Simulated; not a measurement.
# Phonon branches of CdO

Monteponite (CdO, space group Fm3̄m, No. 225); a = 4.690 Å. Frequencies computed with PBEsol by linear response on a 4 × 4 × 4 mesh of wavevectors (a plane-wave cutoff of 420 eV and 16 × 16 × 16 k-points), at the computed lattice constants. The density of states beside it is slightly smoothed.

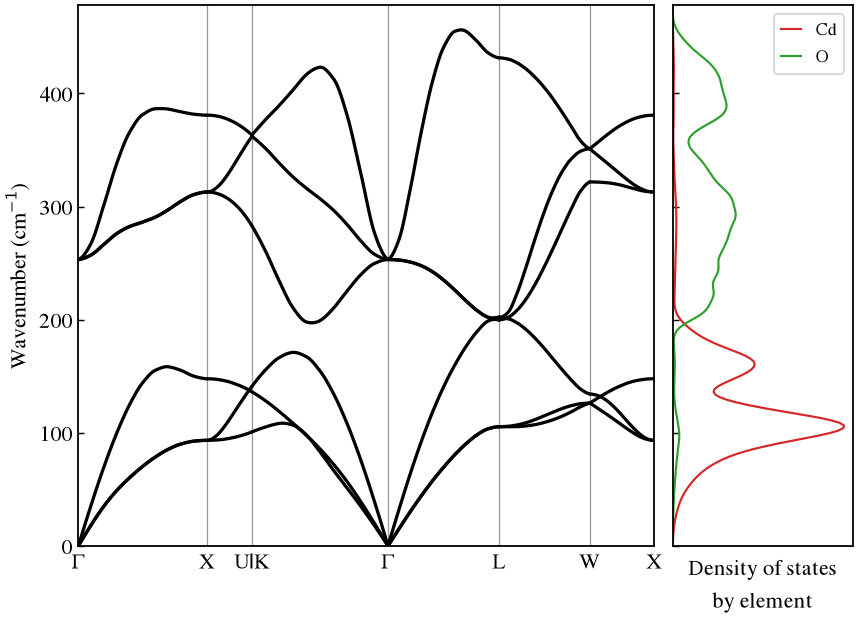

The primitive cell holds two atoms, which makes six branches: three acoustic ones and three optical ones. The top of the dispersion is 455 cm⁻¹, reached between L and Γ, about 30 % of the way from L. In the lowest 30 % of the frequency range Cd has 95 % of the density of states, in the highest quarter O has 97 %. Half of the modes lie below 197 cm⁻¹, and the density of states is highest near 107 cm⁻¹. The slopes of the acoustic branches next to Γ give speeds of sound towards X of 2.6 km/s for the two transverse waves and 5.1 km/s for the longitudinal one.

Cost of the run (DFPT phonons, PBEsol, CdO, 2 atoms, k-mesh 16×16×16, cutoff 420 eV, q-mesh 4×4×4): 3.4 min of wall time on 8 threads of Arm Neoverse V1, shared host.
